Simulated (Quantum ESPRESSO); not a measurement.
# H: deformation potentials from strained cells

Wanted: volume and shear deformation potentials of H, with elastic constants from the same runs. The cell was relaxed beforehand at this level; its volume lies 7.4 % over that of the starting entry.

Calculated with Quantum ESPRESSO 7.5; DFT PBEsol, scalar-relativistic, plane waves, PseudoDojo stringent norm-conserving pseudopotentials.

**1. Set-up**

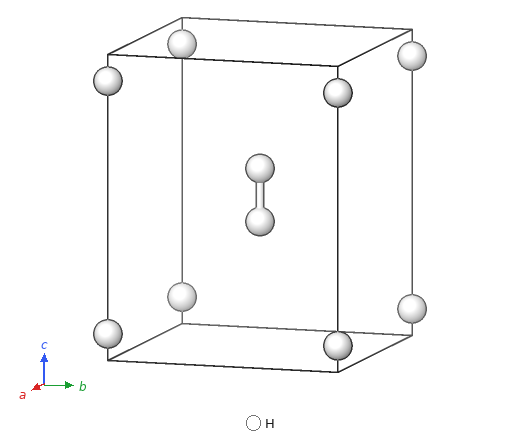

The starting structure, seen slightly off an axis (hydrogen white). This picture shows the conventional cell, with its axes. Bonds to atoms that aren't drawn are left out. Some periodic images of atoms are drawn too.

**2. Ground state**

The self-consistent density of the unstrained cell, on which its band runs build.

scf.in reads:

```
&CONTROL
  calculation = 'scf'
  prefix      = 'x'
  outdir      = './tmp'
  pseudo_dir  = './pseudo'
  tprnfor     = .true.
  tstress     = .true.
/
&SYSTEM
  ibrav       = 0
  nat         = 2
  ntyp        = 1
  ecutwfc     = 72.0
  occupations = 'fixed'
  nbnd        = 3
/
&ELECTRONS
  conv_thr         = 1.0d-12
  mixing_beta      = 0.7
  electron_maxstep = 100
/
ATOMIC_SPECIES
 H       1.0080  H.upf
CELL_PARAMETERS angstrom
    -1.702294959    1.702294959    2.183943510
     1.702294959   -1.702294959    2.183943510
     1.702294959    1.702294959   -2.183943510
ATOMIC_POSITIONS crystal
 H      0.913190277   0.913190277   0.000000000
 H      0.086809723   0.086809723   0.000000000
K_POINTS automatic
 8 8 8 0 0 0
```

Command:

```console
$ OMP_NUM_THREADS=1 mpirun -n 4 pw.x -nk 4 -in scf.in > scf.out
```

What it wrote:

```text
Program PWSCF v.7.5

     This program is part of the open-source Quantum ESPRESSO suite
     for quantum simulation of materials; please cite
         "P. Giannozzi et al., J. Phys.:Condens. Matter 21 395502 (2009);
         "P. Giannozzi et al., J. Phys.:Condens. Matter 29 465901 (2017);
         "P. Giannozzi et al., J. Chem. Phys. 152 154105 (2020);
     in publications or presentations arising from this work. More details at

     Message from routine setup:
[...]
Total force =     0.000047     Total SCF correction =     0.000000

     Computing stress (Cartesian axis) and pressure

          total   stress  (Ry/bohr**3)                   (kbar)     P=        0.21
   0.00000107  -0.00000000  -0.00000000            0.16       -0.00       -0.00
  -0.00000000   0.00000107  -0.00000000           -0.00        0.16       -0.00
  -0.00000000  -0.00000000   0.00000207           -0.00       -0.00        0.30

     Writing all to output data dir ./tmp/x.save/ :
     XML data file, charge density, pseudopotentials, collected wavefunctions

   JOB DONE.
[key lines of the parts left out:]
!    total energy              =      -2.29555045 Ry
convergence has been achieved in   7 iterations
```

Run time: 1.8 s. Hardware: 4 MPI ranks of Arm Neoverse V2, shared host; peak memory 0.08 GiB; 6.6 s of CPU time.

This step gave:

| Item | Value |
| --- | --- |
| free energy | -31.23 eV |
| energy per atom | -15.62 eV |
| volume per atom | 12.66 Å³ |
| pressure | 0.02067 GPa |
| gap on the ground-state mesh | 8.813 eV |

At this level the gap is 8.81 eV on the k-mesh of the self-consistent run, which can miss the band edges.

**3. Effective masses**

The curvature is taken from levels at small steps around each extremum, in 13 directions and at two step lengths.

bands.in reads:

```
&CONTROL
  verbosity = 'high'
  calculation = 'bands'
  prefix      = 'x'
  outdir      = './tmp'
  pseudo_dir  = './pseudo'
/
&SYSTEM
  nbnd = 9
  ibrav       = 0
  nat         = 2
  ntyp        = 1
  ecutwfc     = 72.0
  occupations = 'fixed'
/
&ELECTRONS
  diago_full_acc = .true.
  diago_thr_init = 1.0d-9
  conv_thr         = 1.0d-12
  mixing_beta      = 0.7
  electron_maxstep = 100
/
ATOMIC_SPECIES
 H       1.0080  H.upf
CELL_PARAMETERS angstrom
    -1.702294959    1.702294959    2.183943510
     1.702294959   -1.702294959    2.183943510
     1.702294959    1.702294959   -2.183943510
ATOMIC_POSITIONS crystal
 H      0.913190277   0.913190277   0.000000000
 H      0.086809723   0.086809723   0.000000000
K_POINTS crystal
 212
   0.000000000 -0.500000000  0.000000000 1
  -0.010837146 -0.489162854  0.010837146 1
   0.010837146 -0.510837146  0.010837146 1
   0.013903416 -0.486096584 -0.013903416 1
   0.000000000 -0.500000000  0.015326039 1
  -0.015326039 -0.484673961  0.000000000 1
   0.002168180 -0.482505780 -0.002168180 1
  -0.017494220 -0.502168180  0.017494220 1
      [... 204 more points cut here ...]
```

Command:

```console
$ OMP_NUM_THREADS=1 mpirun -n 4 pw.x -nk 4 -in bands.in > bands.out
```

What it wrote:

```text
[banner, memory and clock lines left out]
Program PWSCF v.7.5

     Atomic positions and unit cell read from directory:
     ./tmp/x.save/

     Message from routine setup:
     using ibrav=0 with symmetry is DISCOURAGED, use correct ibrav instead

     G-vector sticks info

     bravais-lattice index     =            0
     lattice parameter (alat)  =       6.1424  a.u.
     unit-cell volume          =     170.8314 (a.u.)^3
     number of atoms/cell      =            2
     number of atomic types    =            1
     number of electrons       =         2.00
[...]
k =-0.4567-0.0000-0.3721 (  1764 PWs)   bands (ev):

    -8.6633   0.8566   8.5038  10.0294  11.9828  14.9387  16.3474  16.8471
    24.4774

          k =-0.4774 0.0207-0.3721 (  1762 PWs)   bands (ev):

    -8.6595   0.8553   8.4759   9.9821  12.0446  14.8468  16.5919  16.7077
    24.8314

          k =-0.4774-0.0000-0.3514 (  1764 PWs)   bands (ev):

    -8.6619   0.8595   8.4644  10.0536  11.9925  14.9291  16.1421  17.0674
    24.7069

     [... levels at further points cut ...]
          k = 0.5013 0.4535 0.3482 (  1756 PWs)   bands (ev):

    -8.3348   3.1922   4.4201   5.0401  14.0986  15.9830  19.5233  20.8911
    23.9800

     XML data file, pseudopotentials, collected wavefunctions
```

Elapsed: 6.9 s, on 4 MPI ranks; peak memory 0.08 GiB.

This step gave:

- gap: 8.813 eV
- least direct gap at the extrema: 9.511 eV

Principal masses from central differences at 0.008 and 0.03 1/Å; none where several bands meet, where no mass tensor could be fitted or where the gap at the point is too small for a parabola; 0.04 and 0.08 1/Å away from Γ, extrapolated to zero step, since the plane-wave count jumps with k. Band extrema:

```
      band     point      k1      k2       k3  valleys in the zone  degeneracy  E - E_VBM (eV)  direct gap there (eV)  m1 (m_e)  m2 (m_e)  m3 (m_e)  DOS mass of one valley (m_e)  conductivity mass (m_e)  non-parabolicity (1/eV)
conduction         N       0    -0.5        0                    4           1           8.813                  9.511     0.489      1.07      1.39                           0.9                    0.811                        -
conduction  Γ-M 0.81  0.4049  0.4049  -0.4049                    2           1           9.484                  9.696      1.87      2.85      2.85                          2.48                     2.43                        -
   valence         M     0.5    -0.5     -0.5                    1           1               0                  9.528      1.29      6.83      6.83                          3.91                      2.8                        -
   valence         P    0.25    0.25     0.25                    2           1         -0.3671                  11.61      3.73      3.73      10.2                          5.22                     4.74                        -
```

The refined gap is 8.813 eV, within a few meV of the value on the ground-state mesh.

**4. Ground state of the strained cell: uniform, +1 %**

Uniform scaling of the cell gives the volume potentials and the stiffness against it.

The cell differs from the one that the last finished run ended in (a 3.250 → 3.283 Å, b 3.250 → 3.283 Å, c 3.250 → 3.283 Å).

relax.in reads:

```
&CONTROL
  calculation   = 'relax'
  prefix        = 'x'
  outdir        = './tmp'
  pseudo_dir    = './pseudo'
  tprnfor       = .true.
  tstress       = .true.
  forc_conv_thr = 1.5d-04
  etot_conv_thr = 1.0d-06
  nstep         = 40
/
&SYSTEM
  ibrav       = 0
  nat         = 2
  ntyp        = 1
  ecutwfc     = 72.0
  occupations = 'fixed'
  nbnd        = 3
/
&ELECTRONS
  conv_thr         = 1.0d-10
  mixing_beta      = 0.7
  electron_maxstep = 100
/
&IONS
/
ATOMIC_SPECIES
 H       1.0080  H.upf
CELL_PARAMETERS angstrom
    -1.719317909    1.719317909    2.205782945
     1.719317909   -1.719317909    2.205782945
     1.719317909    1.719317909   -2.205782945
ATOMIC_POSITIONS crystal
 H      0.913190277   0.913190277   0.000000000
 H      0.086809723   0.086809723   0.000000000
K_POINTS automatic
 6 6 6 0 0 0
```

Command:

```console
$ OMP_NUM_THREADS=1 mpirun -n 4 pw.x -nk 4 -in relax.in > relax.out
```

What it wrote:

```text
[banner, memory and clock lines left out]
Program PWSCF v.7.5

     Message from routine setup:
     using ibrav=0 with symmetry is DISCOURAGED, use correct ibrav instead

     G-vector sticks info

     bravais-lattice index     =            0
     lattice parameter (alat)  =       6.2038  a.u.
     unit-cell volume          =     176.0077 (a.u.)^3
     number of atoms/cell      =            2
     number of atomic types    =            1
     number of electrons       =         2.00
[...]
Gradient error          =      2.7E-05 Ry/Bohr

     bfgs converged in   4 scf cycles and   3 bfgs steps
     (criteria: energy <  1.0E-06 Ry, force <  1.5E-04 Ry/Bohr)

     End of BFGS Geometry Optimization

     Final energy             =      -2.2955651587 Ry

     File ./tmp/x.bfgs deleted, as requested
Begin final coordinates

ATOMIC_POSITIONS (crystal)
H                0.9140539846        0.9140539846        0.0000000000
H                0.0859460154        0.0859460154       -0.0000000000
End final coordinates

     XML data file, charge density, pseudopotentials, collected wavefunctions
[key lines of the parts left out:]
!    total energy              =      -2.29556516 Ry
convergence has been achieved in   3 iterations
```

It took 2.3 s on 4 MPI ranks; peak memory 0.17 GiB.

The steps of the relaxation:

```
step  energy less that of the first step (eV)  largest force (eV/Å)
   1                                   0.0000                0.2440
   2                                  -0.0008                0.0811
   3                                  -0.0009                0.0019
   4                                  -0.0009                0.0007
```

A gap read on the k-mesh alone can miss the band edges.

The relaxation ends 0.5 meV an atom lower, with a largest force of 6.9e-4 eV/Å.

**5. Strained cell: uniform, +1 %**

The levels at the band extrema in this cell.

bands.in reads:

```
&CONTROL
  verbosity = 'high'
  calculation   = 'bands'
  prefix        = 'x'
  outdir        = './tmp'
  pseudo_dir    = './pseudo'
/
&SYSTEM
  nbnd = 7
  ibrav       = 0
  nat         = 2
  ntyp        = 1
  ecutwfc     = 72.0
  occupations = 'fixed'
/
&ELECTRONS
  diago_full_acc = .true.
  diago_thr_init = 1.0d-9
  conv_thr         = 1.0d-10
  mixing_beta      = 0.7
  electron_maxstep = 100
/
ATOMIC_SPECIES
 H       1.0080  H.upf
CELL_PARAMETERS angstrom
    -1.719317909    1.719317909    2.205782945
     1.719317909   -1.719317909    2.205782945
     1.719317909    1.719317909   -2.205782945
ATOMIC_POSITIONS crystal
 H      0.914053985   0.914053985   0.000000000
 H      0.085946015   0.085946015   0.000000000
K_POINTS crystal
 6
   0.500000000  0.000000000  0.500000000 1
   0.000000000  0.500000000  0.000000000 1
   0.500000000  0.000000000  0.000000000 1
   0.000000000  0.500000000  0.500000000 1
  -0.404875945 -0.404875945  0.404875945 1
   0.500000000  0.500000000  0.500000000 1
```

Command:

```console
$ OMP_NUM_THREADS=1 mpirun -n 4 pw.x -nk 4 -in bands.in > bands.out
```

What it wrote:

```text
[banner, memory and clock lines left out]
Program PWSCF v.7.5

     Atomic positions and unit cell read from directory:
     ./tmp/x.save/

     Message from routine setup:
     using ibrav=0 with symmetry is DISCOURAGED, use correct ibrav instead

     G-vector sticks info

     bravais-lattice index     =            0
     lattice parameter (alat)  =       6.2038  a.u.
     unit-cell volume          =     176.0077 (a.u.)^3
     number of atoms/cell      =            2
     number of atomic types    =            1
     number of electrons       =         2.00
[...]
-8.7063   0.8241   8.2857   9.7628  11.7315  14.6122  16.2396

          k = 0.4774-0.0000 0.3721 (  1818 PWs)   bands (ev):

    -8.7063   0.8241   8.2857   9.7628  11.7315  14.6122  16.2396

          k =-0.0000 0.4774 0.3721 (  1818 PWs)   bands (ev):

    -8.7063   0.8241   8.2857   9.7628  11.7315  14.6122  16.2396

          k = 0.9547 0.4774 0.3721 (  1818 PWs)   bands (ev):

    -8.7063   0.8241   8.2857   9.7628  11.7315  14.6122  16.2396

     [... levels at further points cut ...]
          k = 0.9547 0.9547 0.7442 (  1820 PWs)   bands (ev):

    -8.0463   1.5173   6.9792   7.9375   7.9375  10.0970  21.5226

     XML data file, pseudopotentials, collected wavefunctions
```

Elapsed: 0.9 s, on 4 MPI ranks; peak memory 0.17 GiB; 3.1 s of CPU time.

From the highest filled level of the list; bands 1 to 1 are filled. Levels at the listed points:

```
     k1       k2      k3  band 1 (eV)  band 2 (eV)  band 3 (eV)  band 4 (eV)
    0.5        0     0.5      -0.6601         8.87        16.33        17.81
      0      0.5       0      -0.6601         8.87        16.33        17.81
    0.5        0       0      -0.6601         8.87        16.33        17.81
      0      0.5     0.5      -0.6601         8.87        16.33        17.81
-0.4049  -0.4049  0.4049      -0.1992        9.512        16.01        16.25
    0.5      0.5     0.5            0        9.564        15.03        15.98
```

**6. Ground state of the strained cell: uniform, -1 %**

The same strain reversed: the difference of the two runs gives the linear term.

The cell differs from the one that the last finished run ended in (a 3.283 → 3.218 Å, b 3.283 → 3.218 Å, c 3.283 → 3.218 Å).

Changes to relax.in since step 4:

```diff
@@ -29,5 +29,5 @@
 CELL_PARAMETERS angstrom
-    -1.719317909    1.719317909    2.205782945
-     1.719317909   -1.719317909    2.205782945
-     1.719317909    1.719317909   -2.205782945
+    -1.685272009    1.685272009    2.162104075
+     1.685272009   -1.685272009    2.162104075
+     1.685272009    1.685272009   -2.162104075
 ATOMIC_POSITIONS crystal
```

Command:

```console
$ OMP_NUM_THREADS=1 mpirun -n 4 pw.x -nk 4 -in relax.in > relax.out
```

What it wrote:

```text
[banner, memory and clock lines left out]
Program PWSCF v.7.5

     Message from routine setup:
     using ibrav=0 with symmetry is DISCOURAGED, use correct ibrav instead

     G-vector sticks info

     bravais-lattice index     =            0
     lattice parameter (alat)  =       6.0810  a.u.
     unit-cell volume          =     165.7575 (a.u.)^3
     number of atoms/cell      =            2
     number of atomic types    =            1
     number of electrons       =         2.00
[...]
Gradient error          =      3.2E-05 Ry/Bohr

     bfgs converged in   4 scf cycles and   3 bfgs steps
     (criteria: energy <  1.0E-06 Ry, force <  1.5E-04 Ry/Bohr)

     End of BFGS Geometry Optimization

     Final energy             =      -2.2955288326 Ry

     File ./tmp/x.bfgs deleted, as requested
Begin final coordinates

ATOMIC_POSITIONS (crystal)
H                0.9123084089        0.9123084089       -0.0000000000
H                0.0876915911        0.0876915911       -0.0000000000
End final coordinates

     XML data file, charge density, pseudopotentials, collected wavefunctions
[key lines of the parts left out:]
!    total energy              =      -2.29552883 Ry
convergence has been achieved in   3 iterations
```

Elapsed: 2.5 s, on 4 MPI ranks; peak memory 0.17 GiB; 9.4 s of CPU time.

Step by step:

```
step  energy less that of the first step (eV)  largest force (eV/Å)
   1                                   0.0000                0.2574
   2                                  -0.0008                0.0958
   3                                  -0.0010                0.0023
   4                                  -0.0010                0.0008
```

The relaxation ends 0.5 meV an atom lower, with a largest force of 8.1e-4 eV/Å.

**7. Strained cell: uniform, -1 %**

Changes to bands.in since step 5:

```diff
@@ -25,8 +25,8 @@
 CELL_PARAMETERS angstrom
-    -1.719317909    1.719317909    2.205782945
-     1.719317909   -1.719317909    2.205782945
-     1.719317909    1.719317909   -2.205782945
+    -1.685272009    1.685272009    2.162104075
+     1.685272009   -1.685272009    2.162104075
+     1.685272009    1.685272009   -2.162104075
 ATOMIC_POSITIONS crystal
- H      0.914053985   0.914053985   0.000000000
- H      0.085946015   0.085946015   0.000000000
+ H      0.912308409   0.912308409   0.000000000
+ H      0.087691591   0.087691591   0.000000000
 K_POINTS crystal
```

Command:

```console
$ OMP_NUM_THREADS=1 mpirun -n 4 pw.x -nk 4 -in bands.in > bands.out
```

What it wrote:

```text
[banner, memory and clock lines left out]
Program PWSCF v.7.5

     Atomic positions and unit cell read from directory:
     ./tmp/x.save/

     Message from routine setup:
     using ibrav=0 with symmetry is DISCOURAGED, use correct ibrav instead

     G-vector sticks info

     bravais-lattice index     =            0
     lattice parameter (alat)  =       6.0810  a.u.
     unit-cell volume          =     165.7575 (a.u.)^3
     number of atoms/cell      =            2
     number of atomic types    =            1
     number of electrons       =         2.00
[...]
-8.6137   0.8761   8.7555  10.2579  12.2844  15.2094  16.9164

          k = 0.4774-0.0000 0.3721 (  1724 PWs)   bands (ev):

    -8.6137   0.8761   8.7555  10.2579  12.2844  15.2094  16.9164

          k =-0.0000 0.4774 0.3721 (  1724 PWs)   bands (ev):

    -8.6137   0.8761   8.7555  10.2579  12.2844  15.2094  16.9164

          k = 0.9547 0.4774 0.3721 (  1724 PWs)   bands (ev):

    -8.6137   0.8761   8.7555  10.2579  12.2844  15.2094  16.9164

     [... levels at further points cut ...]
          k = 0.9547 0.9547 0.7442 (  1700 PWs)   bands (ev):

    -7.8761   1.6139   7.2577   8.3052   8.3052  10.5069  22.5273

     XML data file, pseudopotentials, collected wavefunctions
```

It took 0.91 s on 4 MPI ranks; peak memory 0.17 GiB; 3.2 s of CPU time.

From the highest filled level of the list; bands 1 to 1 are filled. Levels at the listed points:

```
     k1       k2      k3  band 1 (eV)  band 2 (eV)  band 3 (eV)  band 4 (eV)
    0.5        0     0.5      -0.7376        8.752        16.63        18.13
      0      0.5       0      -0.7376        8.752        16.63        18.13
    0.5        0       0      -0.7376        8.752        16.63        18.13
      0      0.5     0.5      -0.7376        8.752        16.63        18.13
-0.4049  -0.4049  0.4049      -0.2266        9.455        16.17        16.46
    0.5      0.5     0.5            0         9.49        15.13        16.18
```

**8. Ground state of the strained cell: along x, +1 %**

A stretch along x gives the potentials and stresses for that axis.

The cell differs from the one that the last finished run ended in (a 3.218 → 3.259 Å, b 3.218 → 3.259 Å, c 3.218 → 3.259 Å, α 116.8 → 116.3°, γ 95.6 → 95.9°).

Changes to relax.in since step 6:

```diff
@@ -29,5 +29,5 @@
 CELL_PARAMETERS angstrom
-    -1.685272009    1.685272009    2.162104075
-     1.685272009   -1.685272009    2.162104075
-     1.685272009    1.685272009   -2.162104075
+    -1.719317909    1.702294959    2.183943510
+     1.719317909   -1.702294959    2.183943510
+     1.719317909    1.702294959   -2.183943510
 ATOMIC_POSITIONS crystal
```

Command:

```console
$ OMP_NUM_THREADS=1 mpirun -n 4 pw.x -nk 4 -in relax.in > relax.out
```

What it wrote:

```text
[banner, memory and clock lines left out]
Program PWSCF v.7.5

     Message from routine setup:
     using ibrav=0 with symmetry is DISCOURAGED, use correct ibrav instead

     G-vector sticks info

     bravais-lattice index     =            0
     lattice parameter (alat)  =       6.1593  a.u.
     unit-cell volume          =     172.5397 (a.u.)^3
     number of atoms/cell      =            2
     number of atomic types    =            1
     number of electrons       =         2.00
[...]
Energy error            =      3.7E-10 Ry
     Gradient error          =      1.4E-05 Ry/Bohr

     bfgs converged in   1 scf cycles and   0 bfgs steps
     (criteria: energy <  1.0E-06 Ry, force <  1.5E-04 Ry/Bohr)

     End of BFGS Geometry Optimization

     Final energy             =      -2.2955553738 Ry
Begin final coordinates

ATOMIC_POSITIONS (crystal)
H                0.9131902770        0.9131902770       -0.0000000000
H                0.0868097230        0.0868097230        0.0000000000
End final coordinates

     XML data file, charge density, pseudopotentials, collected wavefunctions
[key lines of the parts left out:]
!    total energy              =      -2.29555537 Ry
convergence has been achieved in   6 iterations
```

Elapsed: 1.5 s, on 4 MPI ranks; peak memory 0.17 GiB.

No atom moved by 0.005 Å in the relaxation.

(Part 1 of 3 ends here.)

[Launcher and loader lines and one remark on files are left out of these logs.]

[Logs are printed without paths, hosts, clocks, repeated set-up lines and the standing remarks that a program may print on its own settings, such as how far it seeks lower states.]

[Hosts, paths, dates, database ids (printed as entryN), source tags and the programs' standing remarks are cut or masked in the printed files.]
